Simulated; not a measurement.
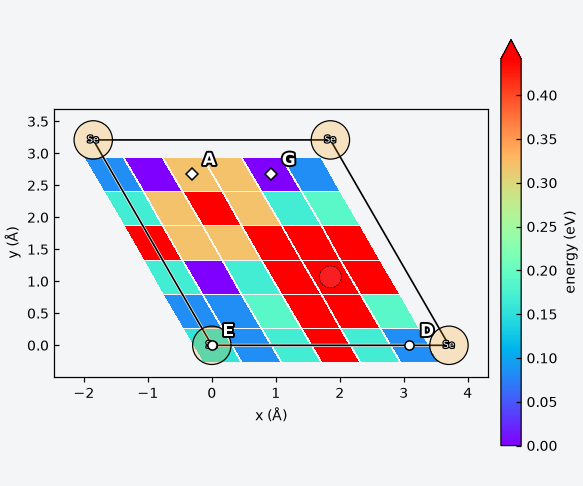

H on a two-dimensional sheet of PtSe₂ (1T type) (3 atoms of substrate and one adsorbate in a 1 × 1 cell). 
- H is moved over the surface cell; relaxed at each place: the height of the adsorbate's atoms; substrate rigid; the origin of the map has the adsorbate above Se3.
- Places are given modulo a cell vector. The map is drawn in real space over the plane of the surface.
- Grid: 6 × 6 points; 10 points were computed and 26 follow by symmetry.
- All energies are given in eV relative to the lowest grid point.
- At some places the adsorbate sinks to or below the level of the top layer. The magnetic moment jumps between some neighbouring points. With one adsorbate in each 1 × 1 cell, its nearest image is 3.7 Å away, so neighbouring adsorbates interact.
- Level of theory: DFT PBE+D3(BJ), scalar-relativistic, plane waves, PAW. Settings: cutoff 420 eV, k-mesh 9×9×1, gaussian smearing 0.05 eV, spin-polarised.

Drawn: one coloured cell a grid point, labelled circles for the atoms of the top layer and small ones for the second layer, the outline of one cell of the plane, one colour for all values above the top of the scale, lettered points.

Q: Rank the lettered points by energy, lowest first.

A: G (0.000 eV), D (0.084 eV), E (0.155 eV), A (0.320 eV).

PAW datasets: the set soft_1.

Time and hardware: the run behind this (4 atoms in its input) needed 38 min (wall time) on one thread of AMD EPYC 7R43 (Zen 3). Launch command: `dft run input.yaml --threads 1 --pin off --max-ram 3072MiB --backend cpu --events-out ev --progress --plain --runs-dir out`. The host was shared, and the program was a development build.
